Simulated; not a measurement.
# CdS (Hawleyite) under biaxial strain, [001] free

How do the gap, the valleys and the masses of CdS (Hawleyite) change in a film strained to its substrate, grown along [001]? The cell was relaxed beforehand at this level; its volume lies 2.4 % over that of the starting entry.

Program: an electronic-structure code. Level of theory: DFT r2SCAN, scalar-relativistic, plane waves, PAW; PAW set soft_1. Results are calculated unless marked as measured.

### 1. Set-up

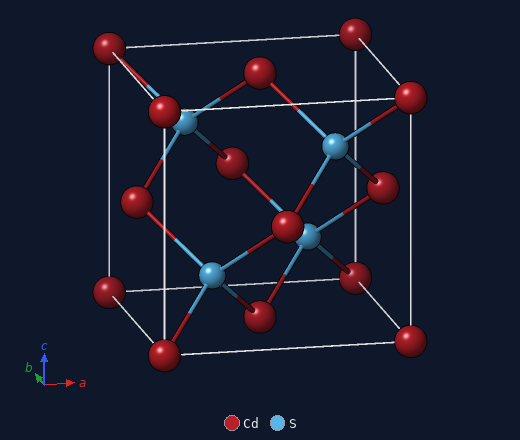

The starting structure, seen slightly off an axis (cadmium red, sulfur blue). This picture shows the conventional cell, with its axes. Bonds to atoms that aren't drawn are left out. Some periodic images of atoms are drawn too.

### 2. Tight relaxation

The runs that follow take small differences, which need a base closer to rest than an ordinary relaxation gives.

The input, input.yaml:

```yaml
crystal:
  lattice:
    - [0.0, 2.9400249856, 2.9400249856]
    - [2.9400249856, 0.0, 2.9400249856]
    - [2.9400249856, 2.9400249856, 0.0]
  atoms:
    - { symbol: Cd, position: [0.0, 0.0, 0.0] }
    - { symbol: S, position: [0.75, 0.75, 0.75] }
kpoints:
  mp_grid: { grid: [6, 6, 6] }
hamiltonian:
  xc: r2scan
  pseudopotentials: { kind: paw, paw: { folder: soft_1 } }
scf:
  occupations: { method: fixed }
output:
  forces: true
  stress: true
  eigenvalues: true
relax:
  adjacent_minimum: "off"
  f_tol: 0.001
  max_steps: 60
  cell: { stress_tol: 0.01 }
```

Launch:

```bash
> dft run input.yaml --threads 4 --pin off --max-ram 9216MiB --backend cpu --events-out ev --progress --plain --runs-dir out
```

Numbers of over 12 decimals in the logs are rounded to 6 here.

What it wrote:

```text
Engine: dft, aarch64-unknown-linux-gnu
Pseudopotentials: kind: paw
Pseudopotential: Cd, paw, valence charge 20, recommended cutoff 500 eV (meta_gga), soft_1/Cd.paw
Pseudopotential: S, paw, valence charge 6, recommended cutoff 500 eV (meta_gga), soft_1/S.paw
Functional definition: r2SCAN
  parameter k0 = 0.174
  parameter k1 = 0.065
  parameter a1 = 4.9479
[...]
--- Relaxed structure (2 steps of the walk, 2 accepted, 1 SCFs on fresh bases) ---
  F+E_penalty+E_count = -9175.66836124 eV   max|allowed force component| = 7.517e-17 eV/Å   (the final SCF, on the basis selected at the relaxed cell)
  cell:  # Å, volume = 50.8043 Å³
    - [0, 2.939613, 2.939613]
    - [2.939613, 0, 2.939613]
    - [2.939613, 2.939613, 0]
  atoms:
    - { symbol: Cd, position: [0, 0, 0] }
    - { symbol: S, position: [0.750000, 0.750000, 0.750000] }
[key lines of the parts left out:]
SCF converged after 7 iterations
Free energy (F): -9175.668361 eV
Fermi energy:    6.316567 eV
P = ⅓ Tr σ = 0.0010 GPa (0.010 kbar)
```

Run time: 3.8 s. Hardware: 4 threads of Arm Neoverse V1, shared host; peak memory 0.46 GiB; 13 s of CPU time.

Little changed from the start: no atom moved by 0.005 Å and no cell edge by 0.1 %.

This step gave:

* free energy: -9175.6684 eV
* pressure: 0.001037 GPa
* energy per atom: -4587.8342 eV
* volume per atom: 25.40 Å³/atom
* VBM k: 0, 0, 0
* CBM k: 0, 0, 0
* gap on the ground-state mesh: 1.537 eV
* direct gap on the ground-state mesh: 1.537 eV

### 3. Cell, strain +0 %

A single point: the atoms stay put, and the electrons are solved self-consistently.

The unstrained member of the series.

input.yaml, the sections that differ from step 2:

```yaml
crystal:
  lattice:
    - [0.0, 2.9396126196, 2.9396126196]
    - [2.9396126196, 0.0, 2.9396126196]
    - [2.9396126196, 2.9396126196, 0.0]
  atoms:
    - { symbol: Cd, position: [0.0, 0.0, 0.0] }
    - { symbol: S, position: [0.75, 0.75, 0.75] }
scf:
  occupations: { method: gaussian, width: 0.02 }
# kpoints, hamiltonian, output: as in step 2
# relax: removed
```

What it wrote:

```text
[...]
Crystal: 2 atoms, lattice volume = 50.804 Å³
Basis set: ecut = 500 eV, 1243 PW (Γ), exchange–correlation on 128×128×128 points (64 copies of the dense FFT grid, shifted against one another)
Bands: 17, of which v1, the nominal top of the filled ones, is band 13 counted from 1 (12 counted from 0)
Symmetry: 24 space group operations
[...]
--- Band table (eV; the first three rows and the last of 16) ---
  k-point 0: bands = [... 9 lower, -1.1178, 6.3165, 6.3165, 6.3165, 7.8533, 13.3719, 13.3719, 13.3719]
  k-point 1: bands = [... 9 lower, -1.1181, 4.8715, 6.1179, 6.1179, 8.9832, 12.9657, 13.6854, 13.6854]
  k-point 2: bands = [... 9 lower, -1.1016, 2.9784, 5.7543, 5.7543, 9.7089, 13.4120, 13.8763, 13.8763]
  k-point 15: bands = [... 9 lower, -0.5508, 2.5033, 4.2015, 4.2337, 11.3609, 11.8221, 14.9922, 15.0902]
[key lines of the parts left out:]
SCF converged after 7 iterations
Free energy (F): -9175.668361 eV
Fermi energy:    7.085025 eV
P = ⅓ Tr σ = 0.0012 GPa (0.012 kbar)
```

It took 1.4 s on 4 threads; peak memory 0.44 GiB.

The pressure is 0.00 GPa.

The run ends at a pressure of 0.00 GPa.

### 4. Band edges, strain +0 %

Central differences along 13 directions give the curvature at each extremum. Two step lengths are used, which the caption names.

input.yaml, the sections that differ from step 3:

```yaml
scf:
  occupations: { method: gaussian, width: 0.01 }
  n_extra_bands: 8
output:
  eigenvalues: true
  eigenstates:
    kpoints:
      - [0.0, 0.0, 0.0]
      - [0.0, 0.003742831, 0.003742831]
      - [0.003742831, 0.0, 0.003742831]
      - [0.003742831, 0.003742831, 0.0]
      - [0.002646581, 0.002646581, 0.005293162]
      - [-0.002646581, 0.002646581, 0.0]
      - [0.002646581, 0.005293162, 0.002646581]
      - [-0.002646581, 0.0, 0.002646581]
      [... 98 more points cut here ...]
checkpoint:
  read: start.run
  write: ck
  compress: false
  write_wavefunctions: false
  write_every: 100000
# crystal, kpoints, hamiltonian: as in step 3
```

What it wrote:

```text
[...]
Crystal: 2 atoms, lattice volume = 50.804 Å³
Basis set: ecut = 500 eV, 1243 PW (Γ), exchange–correlation on 128×128×128 points (64 copies of the dense FFT grid, shifted against one another)
Bands: 21, of which v1, the nominal top of the filled ones, is band 13 counted from 1 (12 counted from 0)
Symmetry: 24 space group operations
[...]
k-points: 16 of 216 (time reversal used)
[...]
--- Band table (eV; the first three rows and the last of 16) ---
  k-point 0: bands = [... 9 lower, -1.1176, 6.3166, 6.3166, 6.3166, 7.8534, 13.3719, 13.3719, 13.3719, ... 4 higher]
  k-point 1: bands = [... 9 lower, -1.1180, 4.8716, 6.1180, 6.1180, 8.9833, 12.9657, 13.6855, 13.6855, ... 4 higher]
  k-point 2: bands = [... 9 lower, -1.1015, 2.9784, 5.7544, 5.7544, 9.7090, 13.4120, 13.8763, 13.8763, ... 4 higher]
  k-point 15: bands = [... 9 lower, -0.5507, 2.5034, 4.2016, 4.2338, 11.3610, 11.8222, 14.9922, 15.0902, ... 4 higher]
[key lines of the parts left out:]
SCF converged after 2 iterations
Free energy (F): -9175.668361 eV
Fermi energy:    7.084996 eV
```

Wall time 4.6 s (4 threads); peak memory 0.42 GiB.

Principal masses from central differences at 0.008 and 0.03 1/Å; none where several bands meet, where no mass tensor could be fitted or where the gap at the point is too small for a parabola. Band extrema:

```csv
band,point,k1,k2,k3,valleys in the zone,degeneracy,E - E_VBM (eV),direct gap there (eV),m1 (m_e),m2 (m_e),m3 (m_e),DOS mass of one valley (m_e),conductivity mass (m_e),non-parabolicity (1/eV)
conduction,Γ,0,0,0,1,1,1.537,1.537,0.151,0.151,0.151,0.151,0.151,-
valence,Γ,0,0,0,1,3,0,1.537,-,-,-,-,-,-
```

The gap is 1.537 eV. Spin–orbit coupling, left out, would remix the top valence bands.

### 5. Cell, strain -0.5 %

The strain in the plane is imposed. The free axis is adjusted in a few runs until its stress vanishes, with the ions relaxed where symmetry leaves them free; the last run is shown.

The cell differs from the one that the last finished run ended in (c 4.157 → 4.136 Å, α 60.0 → 60.2°, β 60.0 → 60.2°, γ 60.0 → 59.6°; other edges change by under 0.2 %).

input.yaml, the sections that differ from step 4:

```yaml
crystal:
  lattice:
    - [0.0, 2.9249145565, 2.9614289968]
    - [2.9249145565, 0.0, 2.9614289968]
    - [2.9249145565, 2.9249145565, 0.0]
  atoms:
    - { symbol: Cd, position: [0.0, 0.0, 0.0] }
    - { symbol: S, position: [0.75, 0.75, 0.75] }
scf:
  occupations: { method: gaussian, width: 0.02 }
output:
  forces: true
  stress: true
  eigenvalues: true
# kpoints, hamiltonian: as in step 4
# checkpoint: removed
```

What it wrote:

```text
[...]
Crystal: 2 atoms, lattice volume = 50.671 Å³
Basis set: ecut = 500 eV, 1267 PW (Γ), exchange–correlation on 128×128×128 points (64 copies of the dense FFT grid, shifted against one another)
Bands: 17, of which v1, the nominal top of the filled ones, is band 13 counted from 1 (12 counted from 0)
Symmetry: 8 space group operations
[...]
--- Band table (eV; the first three rows and the last of 30) ---
  k-point 0: bands = [... 9 lower, -1.0846, 6.3268, 6.3654, 6.3654, 7.8952, 13.4080, 13.4089, 13.4089]
  k-point 1: bands = [... 9 lower, -1.0859, 4.9044, 6.1371, 6.1691, 9.0259, 13.0017, 13.7141, 13.7334]
  k-point 2: bands = [... 9 lower, -1.0668, 3.0046, 5.7655, 5.8100, 9.7496, 13.4484, 13.8807, 13.9539]
  k-point 29: bands = [... 9 lower, -0.6643, 2.4239, 4.5387, 4.5387, 10.2654, 11.1585, 15.9202, 17.7817]
[key lines of the parts left out:]
SCF converged after 7 iterations
Free energy (F): -9175.667972 eV
Fermi energy:    7.130387 eV
P = ⅓ Tr σ = 0.1568 GPa (1.568 kbar)
```

The job ended after 2.1 s (4 threads; peak memory 0.46 GiB; 7.6 s of CPU time).

With a free strain of +0.74 %, built into this cell, the stress on the free axis is gone.

### 6. Band edges, strain -0.5 %

input.yaml, the sections that differ from step 5:

```yaml
scf:
  occupations: { method: gaussian, width: 0.01 }
  n_extra_bands: 8
output:
  eigenvalues: true
  eigenstates:
    kpoints:
      - [0.0, 0.0, 0.0]
      - [0.0, 0.003724117, 0.003724117]
      - [0.003724117, 0.0, 0.003724117]
      - [0.003770609, 0.003770609, 0.0]
      - [0.002633348, 0.002633348, 0.005266697]
      - [-0.002633348, 0.002633348, 0.0]
      - [0.002666223, 0.005299571, 0.002633348]
      - [-0.002666223, -3.2875e-05, 0.002633348]
      [... 98 more points cut here ...]
checkpoint:
  read: start.run
  write: ck
  compress: false
  write_wavefunctions: false
  write_every: 100000
# crystal, kpoints, hamiltonian: as in step 5
```

What it wrote:

```text
[...]
Crystal: 2 atoms, lattice volume = 50.671 Å³
Basis set: ecut = 500 eV, 1267 PW (Γ), exchange–correlation on 128×128×128 points (64 copies of the dense FFT grid, shifted against one another)
Bands: 21, of which v1, the nominal top of the filled ones, is band 13 counted from 1 (12 counted from 0)
Symmetry: 8 space group operations
[...]
k-points: 30 of 216 (time reversal used)
[...]
--- Band table (eV; the first three rows and the last of 30) ---
  k-point 0: bands = [... 9 lower, -1.0845, 6.3269, 6.3655, 6.3655, 7.8953, 13.4080, 13.4090, 13.4090, ... 4 higher]
  k-point 1: bands = [... 9 lower, -1.0857, 4.9045, 6.1372, 6.1692, 9.0259, 13.0017, 13.7141, 13.7335, ... 4 higher]
  k-point 2: bands = [... 9 lower, -1.0667, 3.0046, 5.7656, 5.8101, 9.7497, 13.4484, 13.8808, 13.9539, ... 4 higher]
  k-point 29: bands = [... 9 lower, -0.6642, 2.4239, 4.5388, 4.5388, 10.2655, 11.1585, 15.9202, 17.7818, ... 4 higher]
[key lines of the parts left out:]
SCF converged after 2 iterations
Free energy (F): -9175.667972 eV
Fermi energy:    7.130395 eV
```

It took 5.2 s on 4 threads; peak memory 0.44 GiB.

Principal masses from central differences at 0.008 and 0.03 1/Å; none where several bands meet, where no mass tensor could be fitted or where the gap at the point is too small for a parabola. Band extrema:

| band | point | k1 | k2 | k3 | valleys in the zone | degeneracy | E - E_VBM (eV) | direct gap there (eV) | m1 (m_e) | m2 (m_e) | m3 (m_e) | DOS mass of one valley (m_e) | conductivity mass (m_e) | non-parabolicity (1/eV) |
| --- | --- | --- | --- | --- | --- | --- | --- | --- | --- | --- | --- | --- | --- | --- |
| conduction | Γ | 0 | 0 | 0 | 1 | 1 | 1.53 | 1.53 | 0.151 | 0.151 | 0.152 | 0.152 | 0.152 | - |
| valence | Γ | 0 | 0 | 0 | 1 | 2 | 0 | 1.53 | - | - | - | - | - | - |

The gap is 1.530 eV, -7 meV against the first member of the series.

### 7. Cell, strain +0.5 %

The cell differs from the one that the last finished run ended in (a 4.162 → 4.152 Å, b 4.162 → 4.152 Å, c 4.136 → 4.178 Å, α 60.2 → 59.8°, β 60.2 → 59.8°, γ 59.6 → 60.4°).

input.yaml, the sections that differ from step 6:

```yaml
crystal:
  lattice:
    - [0.0, 2.9543106827, 2.9177962424]
    - [2.9543106827, 0.0, 2.9177962424]
    - [2.9543106827, 2.9543106827, 0.0]
  atoms:
    - { symbol: Cd, position: [0.0, 0.0, 0.0] }
    - { symbol: S, position: [0.75, 0.75, 0.75] }
scf:
  occupations: { method: gaussian, width: 0.02 }
output:
  forces: true
  stress: true
  eigenvalues: true
# kpoints, hamiltonian: as in step 6
# checkpoint: removed
```

What it wrote:

```text
[...]
Crystal: 2 atoms, lattice volume = 50.933 Å³
Basis set: ecut = 500 eV, 1283 PW (Γ), exchange–correlation on 128×128×128 points (64 copies of the dense FFT grid, shifted against one another)
Bands: 17, of which v1, the nominal top of the filled ones, is band 13 counted from 1 (12 counted from 0)
Symmetry: 8 space group operations
[...]
--- Band table (eV; the first three rows and the last of 30) ---
  k-point 0: bands = [... 9 lower, -1.1459, 6.2692, 6.2692, 6.3058, 7.8123, 13.3380, 13.3380, 13.3389]
  k-point 1: bands = [... 9 lower, -1.1470, 4.8395, 6.0684, 6.0996, 8.9419, 12.9284, 13.6402, 13.6626]
  k-point 2: bands = [... 9 lower, -1.1300, 2.9536, 5.7005, 5.7440, 9.6682, 13.3666, 13.8011, 13.8872]
  k-point 29: bands = [... 9 lower, -0.6968, 2.4746, 4.4197, 4.4197, 10.1406, 10.9353, 16.0021, 17.6345]
[key lines of the parts left out:]
SCF converged after 7 iterations
Free energy (F): -9175.667976 eV
Fermi energy:    7.059050 eV
P = ⅓ Tr σ = -0.1552 GPa (-1.552 kbar)
```

Wall time 2 s (4 threads); peak memory 0.47 GiB; 7.3 s of CPU time.

With a free strain of -0.74 %, built into this cell, the stress on the free axis is gone.

### 8. Band edges, strain +0.5 %

input.yaml, the sections that differ from step 7:

```yaml
scf:
  occupations: { method: gaussian, width: 0.01 }
  n_extra_bands: 8
output:
  eigenvalues: true
  eigenstates:
    kpoints:
      - [0.0, 0.0, 0.0]
      - [0.0, 0.003761545, 0.003761545]
      - [0.003761545, 0.0, 0.003761545]
      - [0.003715054, 0.003715054, 0.0]
      - [0.002659814, 0.002659814, 0.005319628]
      - [-0.002659814, 0.002659814, 0.0]
      - [0.00262694, 0.005286754, 0.002659814]
      - [-0.00262694, 3.2875e-05, 0.002659814]
      [... 98 more points cut here ...]
checkpoint:
  read: start.run
  write: ck
  compress: false
  write_wavefunctions: false
  write_every: 100000
# crystal, kpoints, hamiltonian: as in step 7
```

What it wrote:

```text
[...]
Crystal: 2 atoms, lattice volume = 50.933 Å³
Basis set: ecut = 500 eV, 1283 PW (Γ), exchange–correlation on 128×128×128 points (64 copies of the dense FFT grid, shifted against one another)
Bands: 21, of which v1, the nominal top of the filled ones, is band 13 counted from 1 (12 counted from 0)
Symmetry: 8 space group operations
[...]
k-points: 30 of 216 (time reversal used)
[...]
--- Band table (eV; the first three rows and the last of 30) ---
  k-point 0: bands = [... 9 lower, -1.1457, 6.2693, 6.2693, 6.3059, 7.8123, 13.3381, 13.3381, 13.3389, ... 4 higher]
  k-point 1: bands = [... 9 lower, -1.1469, 4.8396, 6.0685, 6.0997, 8.9419, 12.9284, 13.6402, 13.6626, ... 4 higher]
  k-point 2: bands = [... 9 lower, -1.1299, 2.9537, 5.7006, 5.7441, 9.6682, 13.3667, 13.8011, 13.8873, ... 4 higher]
  k-point 29: bands = [... 9 lower, -0.6967, 2.4747, 4.4198, 4.4198, 10.1406, 10.9354, 16.0022, 17.6345, ... 4 higher]
[key lines of the parts left out:]
SCF converged after 2 iterations
Free energy (F): -9175.667976 eV
Fermi energy:    7.059127 eV
```

Wall time 5.1 s (4 threads); peak memory 0.44 GiB.

Principal masses from central differences at 0.008 and 0.03 1/Å; none where several bands meet, where no mass tensor could be fitted or where the gap at the point is too small for a parabola; none for the valence maximum, since another band lies close below it and the curvature changes within a few kT or between the two step lengths. Band extrema:

```
      band  point  k1  k2  k3  valleys in the zone  degeneracy  E - E_VBM (eV)  direct gap there (eV)  m1 (m_e)  m2 (m_e)  m3 (m_e)  DOS mass of one valley (m_e)  conductivity mass (m_e)  non-parabolicity (1/eV)
conduction      Γ   0   0   0                    1           1           1.506                  1.506      0.15     0.151     0.151                         0.151                    0.151                        -
   valence      Γ   0   0   0                    1           1               0                  1.506         -         -         -                             -                        -                        -
```

The gap is 1.506 eV, -30 meV against the first member of the series.

### 9. Cell, strain -1 %

The cell differs from the one that the last finished run ended in (a 4.152 → 4.168 Å, b 4.152 → 4.168 Å, c 4.178 → 4.116 Å, α 59.8 → 60.4°, β 59.8 → 60.4°, γ 60.4 → 59.2°).

input.yaml, the sections that differ from step 8:

```yaml
crystal:
  lattice:
    - [0.0, 2.9102164934, 2.983245374]
    - [2.9102164934, 0.0, 2.983245374]
    - [2.9102164934, 2.9102164934, 0.0]
  atoms:
    - { symbol: Cd, position: [0.0, 0.0, 0.0] }
    - { symbol: S, position: [0.75, 0.75, 0.75] }
scf:
  occupations: { method: gaussian, width: 0.02 }
output:
  forces: true
  stress: true
  eigenvalues: true
# kpoints, hamiltonian: as in step 8
# checkpoint: removed
```

What it wrote:

```text
[...]
Crystal: 2 atoms, lattice volume = 50.532 Å³
Basis set: ecut = 500 eV, 1267 PW (Γ), exchange–correlation on 128×128×128 points (64 copies of the dense FFT grid, shifted against one another)
Bands: 17, of which v1, the nominal top of the filled ones, is band 13 counted from 1 (12 counted from 0)
Symmetry: 8 space group operations
[...]
--- Band table (eV; the first three rows and the last of 30) ---
  k-point 0: bands = [... 9 lower, -1.0504, 6.3370, 6.4159, 6.4159, 7.9380, 13.4472, 13.4492, 13.4492]
  k-point 1: bands = [... 9 lower, -1.0525, 4.9379, 6.1571, 6.2221, 9.0698, 13.0361, 13.7487, 13.7842]
  k-point 2: bands = [... 9 lower, -1.0289, 3.0322, 5.7775, 5.8676, 9.7903, 13.4735, 13.9030, 14.0339]
  k-point 29: bands = [... 9 lower, -0.6470, 2.4006, 4.6012, 4.6012, 10.3328, 11.2717, 15.8818, 17.8581]
[key lines of the parts left out:]
SCF converged after 7 iterations
Free energy (F): -9175.666836 eV
Fermi energy:    7.177067 eV
P = ⅓ Tr σ = 0.3117 GPa (3.117 kbar)
```

Wall time 2.1 s (4 threads); peak memory 0.47 GiB.

With a free strain of +1.48 %, built into this cell, the stress on the free axis is gone.

(Part 1 of 3 ends here.)

[Launcher and loader lines and one remark on files are left out of these logs.]

[Logs are printed without paths, hosts, clocks, repeated set-up lines and the standing remarks that a program may print on its own settings, such as how far it seeks lower states.]

[Hosts, paths, dates, database ids (printed as entryN), source tags and the programs' standing remarks are cut or masked in the printed files.]
